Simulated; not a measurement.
Run report: ZrBr$_{2}$Cl$_{2}$, molecular dynamics

The run: molecular dynamics of ZrBr$_{2}$Cl$_{2}$. Method and program: RKS PBE-d4/def2-SVP.

The geometry comes from this level: PBE0-D4/def2-TZVP. Figures and captions count atoms from 1; the log counts them from 0 in places.

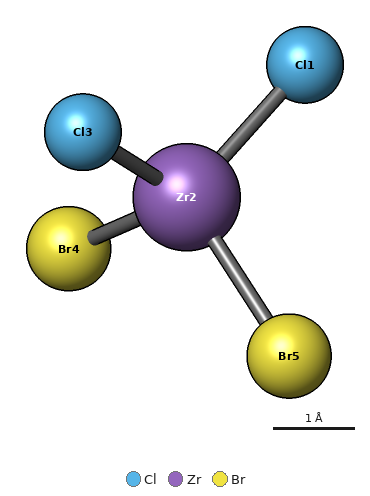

*The structure as given in the input (ball-and-stick view, seen at a tilt; atoms are numbered from 1 in the order of the input). Sticks mark near contacts.*

### Input file
```yaml
crystal:
  periodic: [false, false, false]
  atoms:
    - {symbol: Cl, position_ang: [-0.596168, -0.328387, 2.222866]}
    - {symbol: Zr, position_ang: [0.027254, -0.033849, 0.015134]}
    - {symbol: Cl, position_ang: [1.977812, -1.207596, -0.393680]}
    - {symbol: Br, position_ang: [-1.763622, -0.871668, -1.465085]}
    - {symbol: Br, position_ang: [0.404624, 2.367800, -0.420635]}
basis:
  gaussian: {orbitals: def2-SVP}
hamiltonian: {xc: {name: PBE}, dispersion: d4}
md: {timestep: 2 fs, n_steps: 20, ensemble: nve, temperature: 1500, initial_velocities: maxwell_boltzmann, seed: 841}
```

Run on 4 threads of Arm Neoverse V2, 23 GiB of memory available, shared host.

Command:
```bash
dft run in.yaml --threads 4 --pin off --events-out ev --progress --plain --max-ram 11315MiB
```

### Log
```
Functional definition: PBE
  name "PBE"
  cite "Perdew, Burke & Ernzerhof, Phys. Rev. Lett. 77, 3865 (1996) doi:10.1103/PhysRevLett.77.3865"
  parent pbe
  parameter kappa = 0.804
  parameter beta = 0.06672455060314922
  exchange = pbe_x(kappa = kappa, mu = beta*pi^2/3)
  correlation = pbe_c(beta = beta)
1358 factors; their error is unknown
mean field evaluation 1: about -166370.8537 eV, gradient 1.8e1 eV
mean field evaluation 2: about -166370.5179 eV, gradient 1.9e1 eV
mean field evaluation 4: about -166371.5638 eV, gradient 1.8e0 eV
mean field evaluation 8: about -166371.5708 eV, gradient 2.4e-2 eV
mean field evaluation 16: about -166371.4412 eV, gradient 4.2e-5 eV
mean field -166371.44119568 eV, -6114.0376933280 hartree, gradient 3.5e-5 eV, S^2 0.000000; 0 other end points of the search recorded, 0 dependent functions left out
the calculation of the forces begins
reference -166371.44127377 eV, -6114.0376961979 hartree; 58, 58 occupied and 73, 73 virtual orbitals, 1358 factors
md step     0: t =     0.00 fs  T =  1500.0 K  F+E_penalty+E_count = -166371.68627581 eV  E_kin = 0.581670 eV  conserved = -166371.10460581 eV  (27 SCF iters)
these checks for a lower state are left out or cut short: starts, cluster_reference, orbital_swaps, neighbouring_geometries, increment
1358 factors; their error is unknown
mean field -166371.44229124 eV, -6114.0377335892 hartree, gradient 1.9e-5 eV, S^2 0.000000; 0 other end points of the search recorded, 0 dependent functions left out
[... from here on the field's lines of each further geometry are left out, up to the last ...]
md step     1: t =     2.00 fs  T =  1501.7 K  F+E_penalty+E_count = -166371.68692474 eV  E_kin = 0.582342 eV  conserved = -166371.10458271 eV  (29 SCF iters, 3 dispersion substeps)
md step     2: t =     4.00 fs  T =  1480.6 K  F+E_penalty+E_count = -166371.67867114 eV  E_kin = 0.574155 eV  conserved = -166371.10451643 eV  (29 SCF iters, 3 dispersion substeps)
md step     3: t =     6.00 fs  T =  1439.0 K  F+E_penalty+E_count = -166371.66244639 eV  E_kin = 0.558026 eV  conserved = -166371.10442061 eV  (29 SCF iters, 3 dispersion substeps)
md step     4: t =     8.00 fs  T =  1380.6 K  F+E_penalty+E_count = -166371.63968726 eV  E_kin = 0.535383 eV  conserved = -166371.10430465 eV  (29 SCF iters, 3 dispersion substeps)
md step     5: t =    10.00 fs  T =  1310.0 K  F+E_penalty+E_count = -166371.61216492 eV  E_kin = 0.507985 eV  conserved = -166371.10417966 eV  (29 SCF iters, 3 dispersion substeps)
md step     6: t =    12.00 fs  T =  1232.0 K  F+E_penalty+E_count = -166371.58181501 eV  E_kin = 0.477760 eV  conserved = -166371.10405499 eV  (29 SCF iters, 3 dispersion substeps)
md step     7: t =    14.00 fs  T =  1151.8 K  F+E_penalty+E_count = -166371.55059069 eV  E_kin = 0.446653 eV  conserved = -166371.10393781 eV  (29 SCF iters, 3 dispersion substeps)
md step     8: t =    16.00 fs  T =  1074.1 K  F+E_penalty+E_count = -166371.52034222 eV  E_kin = 0.416508 eV  conserved = -166371.10383384 eV  (29 SCF iters, 3 dispersion substeps)
md step     9: t =    18.00 fs  T =  1003.1 K  F+E_penalty+E_count = -166371.49271792 eV  E_kin = 0.388970 eV  conserved = -166371.10374835 eV  (28 SCF iters, 3 dispersion substeps)
md step    10: t =    20.00 fs  T =   942.3 K  F+E_penalty+E_count = -166371.46908006 eV  E_kin = 0.365395 eV  conserved = -166371.10368513 eV  (28 SCF iters, 3 dispersion substeps)
md step    11: t =    22.00 fs  T =   894.3 K  F+E_penalty+E_count = -166371.45044012 eV  E_kin = 0.346793 eV  conserved = -166371.10364682 eV  (28 SCF iters, 3 dispersion substeps)
md step    12: t =    24.00 fs  T =   860.7 K  F+E_penalty+E_count = -166371.43741502 eV  E_kin = 0.333781 eV  conserved = -166371.10363437 eV  (28 SCF iters, 3 dispersion substeps)
md step    13: t =    26.00 fs  T =   842.1 K  F+E_penalty+E_count = -166371.43020885 eV  E_kin = 0.326562 eV  conserved = -166371.10364705 eV  (28 SCF iters, 3 dispersion substeps)
md step    14: t =    28.00 fs  T =   837.9 K  F+E_penalty+E_count = -166371.42862111 eV  E_kin = 0.324938 eV  conserved = -166371.10368318 eV  (28 SCF iters, 3 dispersion substeps)
md step    15: t =    30.00 fs  T =   846.7 K  F+E_penalty+E_count = -166371.43207816 eV  E_kin = 0.328339 eV  conserved = -166371.10373925 eV  (28 SCF iters, 3 dispersion substeps)
md step    16: t =    32.00 fs  T =   866.2 K  F+E_penalty+E_count = -166371.43968758 eV  E_kin = 0.335877 eV  conserved = -166371.10381067 eV  (28 SCF iters, 3 dispersion substeps)
md step    17: t =    34.00 fs  T =   893.3 K  F+E_penalty+E_count = -166371.45030827 eV  E_kin = 0.346416 eV  conserved = -166371.10389244 eV  (28 SCF iters, 3 dispersion substeps)
md step    18: t =    36.00 fs  T =   924.9 K  F+E_penalty+E_count = -166371.46262967 eV  E_kin = 0.358650 eV  conserved = -166371.10397945 eV  (28 SCF iters, 3 dispersion substeps)
md step    19: t =    38.00 fs  T =   957.2 K  F+E_penalty+E_count = -166371.47525343 eV  E_kin = 0.371187 eV  conserved = -166371.10406689 eV  (27 SCF iters, 3 dispersion substeps)
the calculation of the forces begins
reference -166371.24683474 eV, -6114.0305506952 hartree; 58, 58 occupied and 73, 73 virtual orbitals, 1358 factors
1358 factors; their error is unknown
mean field evaluation 192: about -166371.2468 eV, gradient 2.6e-4 eV
mean field -166371.24675683 eV, -6114.0305478320 hartree, gradient 7.2e-6 eV, S^2 0.000000; 1 other end points of the search recorded, 0 dependent functions left out
the calculation of the forces begins
reference -166371.24683474 eV, -6114.0305506952 hartree; 58, 58 occupied and 73, 73 virtual orbitals, 1358 factors
md step    20: t =    40.00 fs  T =   986.7 K  F+E_penalty+E_count = -166371.48677216 eV  E_kin = 0.382622 eV  conserved = -166371.10415006 eV  (28 SCF iters, 3 dispersion substeps)
```

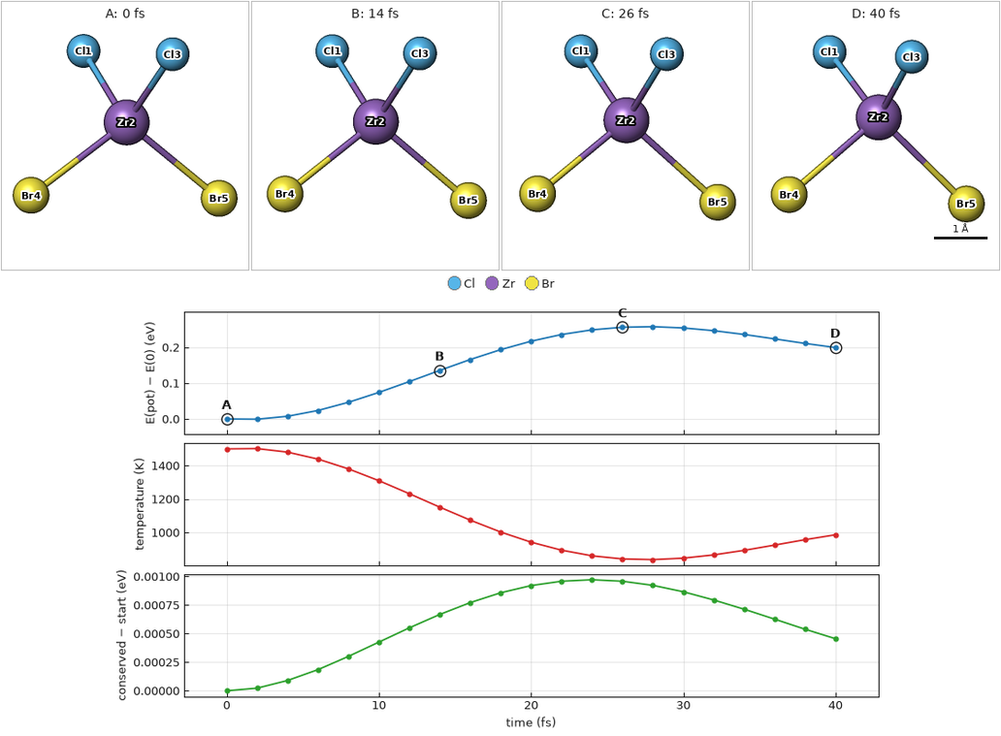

*Frames of the molecular dynamics (ball-and-stick, seen at a tilt) above the curves, on which the letters mark them.*

The trajectory kept here has 21 frames over 40 fs. The temperature starts at 1500 K, ranges from 838 to 1502 K and averages 896 K over the second half. The potential energy ends 0.200 eV above its first value. The conserved quantity stays within 0.00097 eV. After an unweighted best fit of the last frame on the first, the root-mean-square displacement is 0.20 Å.

```
Total energy: -166371.48685007 eV, -6114.0393710959 hartree
Atom 0 at    -0.751380    -0.286331     2.297330 Å, force     0.283979    -0.010980    -0.462746 eV/Å
Atom 1 at     0.095975    -0.057160     0.094722 Å, force     0.971293     0.103926     0.088341 eV/Å
Atom 2 at     1.942985    -1.482384    -0.608951 Å, force    -0.769390     0.792665     0.524640 eV/Å
Atom 3 at    -1.625518    -0.784688    -1.437350 Å, force    -0.608469    -0.242129    -0.365896 eV/Å
Atom 4 at     0.272377     2.410686    -0.476762 Å, force     0.122587    -0.643482     0.215661 eV/Å
Dipole moment:    -0.046680     0.018013     0.018159 e Å
```

### Trajectory as extended XYZ (Å, eV, eV/Å), 17 of the 21 frames kept, from step=0 to step=20
```
5
Properties=species:S:1:pos:R:3:forces:R:3 step=0 time_fs=0.0 energy=-166371.68628 temperature=1500.0
Cl   -0.5962   -0.3284    2.2229   -0.0942  -0.0393   0.3175
Zr    0.0273   -0.0338    0.0151   -0.0643   0.0712  -0.0872
Cl    1.9778   -1.2076   -0.3937    0.2812  -0.1675  -0.0641
Br   -1.7636   -0.8717   -1.4651   -0.1518  -0.0674  -0.1267
Br    0.4046    2.3678   -0.4206    0.0292   0.2031  -0.0395
5
Properties=species:S:1:pos:R:3:forces:R:3 step=1 time_fs=2.0 energy=-166371.68692 temperature=1501.7
Cl   -0.6037   -0.3260    2.2258   -0.0940  -0.0406   0.3046
Zr    0.0240   -0.0351    0.0182    0.3381   0.0281  -0.0625
Cl    1.9843   -1.2273   -0.4074    0.0163  -0.0023   0.0016
Br   -1.7528   -0.8657   -1.4607   -0.2793  -0.1203  -0.2183
Br    0.3980    2.3709   -0.4237    0.0189   0.1351  -0.0254
5
Properties=species:S:1:pos:R:3:forces:R:3 step=2 time_fs=4.0 energy=-166371.67867 temperature=1480.6
Cl   -0.6113   -0.3236    2.2290   -0.0920  -0.0411   0.2851
Zr    0.0209   -0.0363    0.0213    0.7174  -0.0034  -0.0255
Cl    1.9908   -1.2471   -0.4211   -0.2248   0.1516   0.0654
Br   -1.7422   -0.8598   -1.4565   -0.4097  -0.1748  -0.3138
Br    0.3914    2.3741   -0.4268    0.0090   0.0676  -0.0112
5
Properties=species:S:1:pos:R:3:forces:R:3 step=4 time_fs=8.0 energy=-166371.63969 temperature=1380.6
Cl   -0.6268   -0.3189    2.2364   -0.0814  -0.0398   0.2273
Zr    0.0157   -0.0387    0.0274    1.3843  -0.0305   0.0813
Cl    2.0029   -1.2859   -0.4483   -0.6261   0.4177   0.1832
Br   -1.7216   -0.8482   -1.4486   -0.6690  -0.2842  -0.5092
Br    0.3782    2.3804   -0.4330   -0.0078  -0.0632   0.0174
5
Properties=species:S:1:pos:R:3:forces:R:3 step=5 time_fs=10.0 energy=-166371.61216 temperature=1310.0
Cl   -0.6347   -0.3167    2.2405   -0.0726  -0.0382   0.1898
Zr    0.0139   -0.0399    0.0305    1.6642  -0.0284   0.1468
Cl    2.0080   -1.3047   -0.4616   -0.7852   0.5285   0.2360
Br   -1.7117   -0.8426   -1.4449   -0.7921  -0.3364  -0.6041
Br    0.3717    2.3836   -0.4360   -0.0143  -0.1255   0.0315
5
Properties=species:S:1:pos:R:3:forces:R:3 step=6 time_fs=12.0 energy=-166371.58182 temperature=1232.0
Cl   -0.6426   -0.3145    2.2448   -0.0614  -0.0361   0.1477
Zr    0.0128   -0.0412    0.0337    1.9050  -0.0187   0.2159
Cl    2.0123   -1.3229   -0.4746   -0.9179   0.6248   0.2843
Br   -1.7023   -0.8372   -1.4416   -0.9064  -0.3850  -0.6935
Br    0.3651    2.3867   -0.4391   -0.0192  -0.1850   0.0456
5
Properties=species:S:1:pos:R:3:forces:R:3 step=8 time_fs=16.0 energy=-166371.52034 temperature=1074.1
Cl   -0.6588   -0.3102    2.2538   -0.0317  -0.0309   0.0524
Zr    0.0132   -0.0437    0.0403    2.2620   0.0128   0.3494
Cl    2.0177   -1.3572   -0.4998   -1.1109   0.7776   0.3682
Br   -1.6847   -0.8269   -1.4359   -1.0961  -0.4649  -0.8432
Br    0.3518    2.3926   -0.4452   -0.0234  -0.2946   0.0732
5
Properties=species:S:1:pos:R:3:forces:R:3 step=9 time_fs=18.0 energy=-166371.49272 temperature=1003.1
Cl   -0.6669   -0.3081    2.2584   -0.0133  -0.0279   0.0011
Zr    0.0147   -0.0450    0.0438    2.3757   0.0296   0.4058
Cl    2.0186   -1.3732   -0.5117   -1.1747   0.8359   0.4041
Br   -1.6766   -0.8221   -1.4337   -1.1653  -0.4934  -0.8977
Br    0.3452    2.3954   -0.4481   -0.0224  -0.3442   0.0867
5
Properties=species:S:1:pos:R:3:forces:R:3 step=10 time_fs=20.0 energy=-166371.46908 temperature=942.3
Cl   -0.6750   -0.3060    2.2630    0.0072  -0.0247  -0.0512
Zr    0.0173   -0.0462    0.0475    2.4452   0.0445   0.4504
Cl    2.0183   -1.3882   -0.5233   -1.2191   0.8831   0.4361
Br   -1.6692   -0.8175   -1.4319   -1.2141  -0.5127  -0.9354
Br    0.3386    2.3979   -0.4511   -0.0193  -0.3902   0.1001
5
Properties=species:S:1:pos:R:3:forces:R:3 step=11 time_fs=22.0 energy=-166371.45044 temperature=894.3
Cl   -0.6832   -0.3040    2.2676    0.0298  -0.0216  -0.1037
Zr    0.0209   -0.0474    0.0514    2.4703   0.0561   0.4806
Cl    2.0166   -1.4022   -0.5344   -1.2454   0.9200   0.4643
Br   -1.6623   -0.8132   -1.4306   -1.2408  -0.5221  -0.9544
Br    0.3319    2.4003   -0.4540   -0.0139  -0.4323   0.1132
5
Properties=species:S:1:pos:R:3:forces:R:3 step=12 time_fs=24.0 energy=-166371.43741 temperature=860.7
Cl   -0.6913   -0.3020    2.2720    0.0542  -0.0186  -0.1555
Zr    0.0256   -0.0486    0.0555    2.4514   0.0638   0.4943
Cl    2.0136   -1.4153   -0.5449   -1.2547   0.9469   0.4889
Br   -1.6560   -0.8091   -1.4297   -1.2446  -0.5215  -0.9538
Br    0.3252    2.4025   -0.4568   -0.0064  -0.4706   0.1261
5
Properties=species:S:1:pos:R:3:forces:R:3 step=14 time_fs=28.0 energy=-166371.42862 temperature=837.9
Cl   -0.7072   -0.2980    2.2804    0.1077  -0.0133  -0.2538
Zr    0.0380   -0.0509    0.0643    2.2868   0.0680   0.4694
Cl    2.0035   -1.4383   -0.5644   -1.2254   0.9719   0.5266
Br   -1.6453   -0.8017   -1.4293   -1.1841  -0.4907  -0.8935
Br    0.3119    2.4062   -0.4623    0.0150  -0.5359   0.1513
5
Properties=species:S:1:pos:R:3:forces:R:3 step=15 time_fs=30.0 energy=-166371.43208 temperature=846.7
Cl   -0.7151   -0.2960    2.2841    0.1362  -0.0112  -0.2988
Zr    0.0457   -0.0520    0.0690    2.1452   0.0666   0.4319
Cl    1.9964   -1.4482   -0.5733   -1.1876   0.9697   0.5394
Br   -1.6408   -0.7984   -1.4298   -1.1225  -0.4622  -0.8358
Br    0.3053    2.4077   -0.4649    0.0288  -0.5629   0.1634
5
Properties=species:S:1:pos:R:3:forces:R:3 step=16 time_fs=32.0 energy=-166371.43969 temperature=866.2
Cl   -0.7228   -0.2940    2.2876    0.1655  -0.0097  -0.3404
Zr    0.0543   -0.0531    0.0739    1.9678   0.0650   0.3801
Cl    1.9880   -1.4571   -0.5817   -1.1347   0.9573   0.5476
Br   -1.6368   -0.7953   -1.4306   -1.0429  -0.4265  -0.7623
Br    0.2986    2.4089   -0.4674    0.0444  -0.5862   0.1750
5
Properties=species:S:1:pos:R:3:forces:R:3 step=18 time_fs=36.0 energy=-166371.46263 temperature=924.9
Cl   -0.7376   -0.2902    2.2934    0.2252  -0.0087  -0.4111
Zr    0.0738   -0.0552    0.0841    1.5195   0.0705   0.2444
Cl    1.9676   -1.4717   -0.5965   -0.9832   0.8995   0.5485
Br   -1.6304   -0.7897   -1.4334   -0.8423  -0.3394  -0.5785
Br    0.2854    2.4104   -0.4723    0.0808  -0.6220   0.1968
5
Properties=species:S:1:pos:R:3:forces:R:3 step=19 time_fs=38.0 energy=-166371.47525 temperature=957.2
Cl   -0.7446   -0.2882    2.2956    0.2549  -0.0094  -0.4395
Zr    0.0846   -0.0562    0.0894    1.2560   0.0825   0.1672
Cl    1.9558   -1.4775   -0.6030   -0.8841   0.8527   0.5400
Br   -1.6278   -0.7871   -1.4353   -0.7278  -0.2913  -0.4743
Br    0.2789    2.4107   -0.4746    0.1011  -0.6345   0.2066
5
Properties=species:S:1:pos:R:3:forces:R:3 step=20 time_fs=40.0 energy=-166371.48677 temperature=986.7
Cl   -0.7514   -0.2863    2.2973    0.2840  -0.0110  -0.4627
Zr    0.0960   -0.0572    0.0947    0.9713   0.1039   0.0883
Cl    1.9430   -1.4824   -0.6090   -0.7694   0.7927   0.5246
Br   -1.6255   -0.7847   -1.4373   -0.6085  -0.2421  -0.3659
Br    0.2724    2.4107   -0.4768    0.1226  -0.6435   0.2157
```

### Results in brief

- outcome: finished
- mean temperature over the second half: 896 K
- trajectory: 20 steps, 40 fs
- ensemble: nve
- temperature in the input: 1500 K
- time step: 2 fs
- potential energy (last step): −166371.4869 eV
- mean-field energy (last step): −166371.2468 eV
- dispersion energy (last step): −0.2400 eV
- SCF solution under orbital rotations (last step): stable
- largest force (length of the vector) (last step): 1.223 eV/Å
- dipole moment (last step): 0.26 D
- wall time: 46 s (CPU time 2.9 min)
- peak memory: 0.22 GiB

### Notes

So short a trajectory is not equilibrated.
